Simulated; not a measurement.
System: LiNbO₂, space group P6_3/mmc (No. 194).

The given structure:
```yaml
crystal:
  lattice:
    - [2.90335, 0.00000, 0.00000]
    - [-1.45168, 2.51438, 0.00000]
    - [0.00000, 0.00000, 10.43531]
  atoms:
    - { symbol: Li, position: [0.00000, 0.00000, 0.00000] }
    - { symbol: Li, position: [0.00000, 0.00000, 0.50000] }
    - { symbol: Nb, position: [0.33333, 0.66667, 0.75000] }
    - { symbol: Nb, position: [0.66667, 0.33333, 0.25000] }
    - { symbol: O, position: [0.33333, 0.66667, 0.12318] }
    - { symbol: O, position: [0.66667, 0.33333, 0.62318] }
    - { symbol: O, position: [0.33333, 0.66667, 0.37682] }
    - { symbol: O, position: [0.66667, 0.33333, 0.87682] }
```

Displacement pattern for amplitude 1 (x, y, z for each atom, in the order of the cell):
```
atom      x      y     z
 Li1  -0.71  -0.71  0.00
 Li2   0.71   0.71  0.00
 Nb3   0.00   0.00  0.00
 Nb4   0.00   0.00  0.00
  O5  -0.05  -0.05  0.00
  O6   0.05   0.05  0.00
  O7   0.05   0.05  0.00
  O8  -0.05  -0.05  0.00
```

Method: a normal mode of the cell frozen into a crystal at growing amplitude, by plane-wave density functional theory with PAW datasets, free energies less that of the undisturbed cell; scalar-relativistic. Level: r2SCAN, no spin polarisation.

- wave cutoff: 500 eV
- k mesh: 12×12×4
- occupations: Gaussian
- smearing width: 0.05 eV
- k shift: (0, 0, 0) (mesh steps)
- start: relaxed

Describe the result: the energy change and force along the mode against mode amplitude. The mode amplitude takes the values −0.300, −0.150, 0.000, 0.225 Å.

The energy rises on both sides of the starting structure, which is therefore a minimum along this path. The energy change is 119.2 meV/cell at mode amplitude −0.300 Å and 65.1 meV/cell at 0.225 Å; the lowest computed point is at mode amplitude 0.000 Å (0.0 meV/cell), and no other minimum shows among the points. The force along the mode falls from 0.85 eV/Å at mode amplitude −0.300 Å to −0.60 eV/Å at 0.225 Å, and changes sign near 0.00 Å.

```json
{"mode amplitude, largest move (Å)": "-0.300", "energy change (meV/cell)": "119.2", "force along the mode (eV/Å)": "0.85"}
{"mode amplitude, largest move (Å)": "-0.150", "energy change (meV/cell)": "28.3", "force along the mode (eV/Å)": "0.38"}
{"mode amplitude, largest move (Å)": "0.000", "energy change (meV/cell)": "0.0", "force along the mode (eV/Å)": "0.00"}
{"mode amplitude, largest move (Å)": "0.225", "energy change (meV/cell)": "65.1", "force along the mode (eV/Å)": "-0.60"}
```

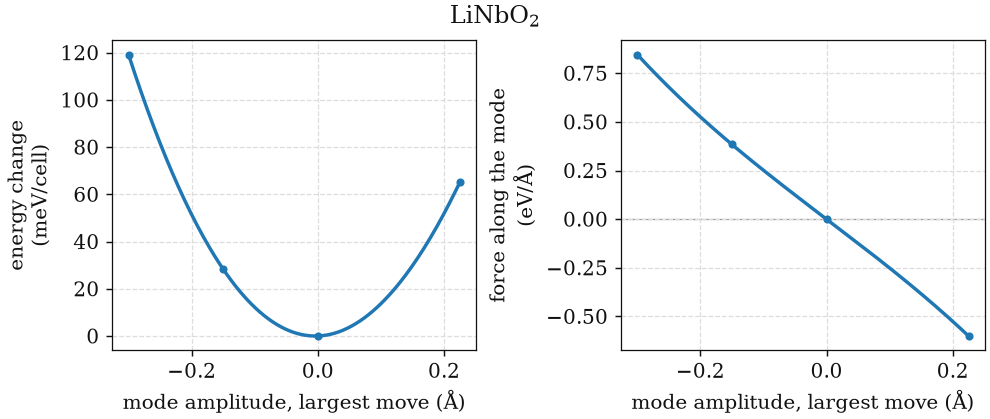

Time and hardware: 4 of the runs behind this (r2SCAN single point; inputs of 8 atoms) took 15 to 86 s of wall time each, on 2 threads of Intel Xeon Platinum 8259CL (Skylake/Cascade Lake). Launch command: `dft run input.yaml --threads 2 --pin off --max-ram 5120MiB --backend cpu --events-out ev --progress --plain --runs-dir out`. The hosts were shared, and the program was a development build.
